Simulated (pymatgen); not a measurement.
# Mo₅As₄: powder lines of still and of vibrating atoms

Mo₅As₄ in the tetragonal space group I4/m, a = 9.628 Å and c = 3.294 Å (computed by DFT). The lines were computed for Cu Kα radiation (1.5418 Å) by kinematic theory, once with the atoms at rest and then with B factors that average 1.31 Å², 2.63 Å² and 5.26 Å². Each pattern is scaled to its strongest line; the right panel compares each line with its height for atoms at rest, relative to the line at the lowest angle.

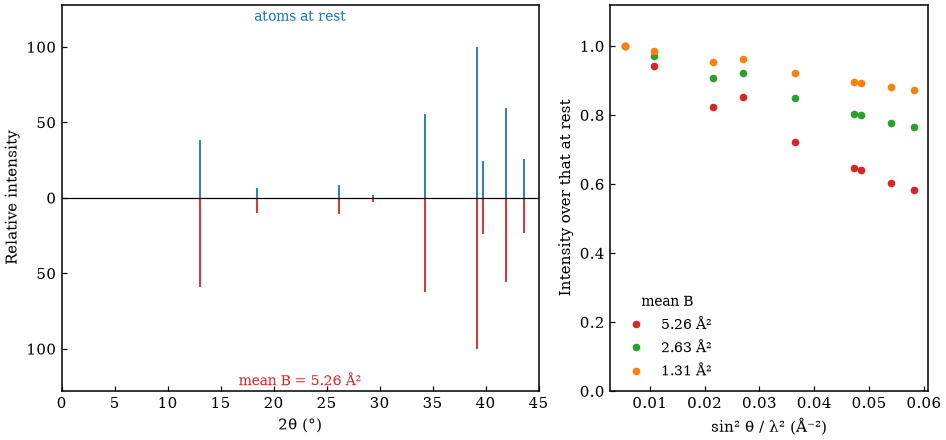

Thermal motion leaves every line where it is and weakens it by exp(−2B sin² θ/λ²), the more the higher the angle. (231) at 43.64°, the line at the highest angle that all runs share, keeps 58 % of its intensity when B averages 5.26 Å², measured against (110) at 13.01°. The formula with that mean B gives 57 %. Whether Mo₅As₄ takes this structure at room conditions isn't tested here.

What the underlying runs cost (pymatgen, X-ray powder pattern, Mo5As4): 4 runs, 2.4 to 3.1 s each, on 1 thread of Intel Xeon Platinum 8488C (Sapphire Rapids), shared host.
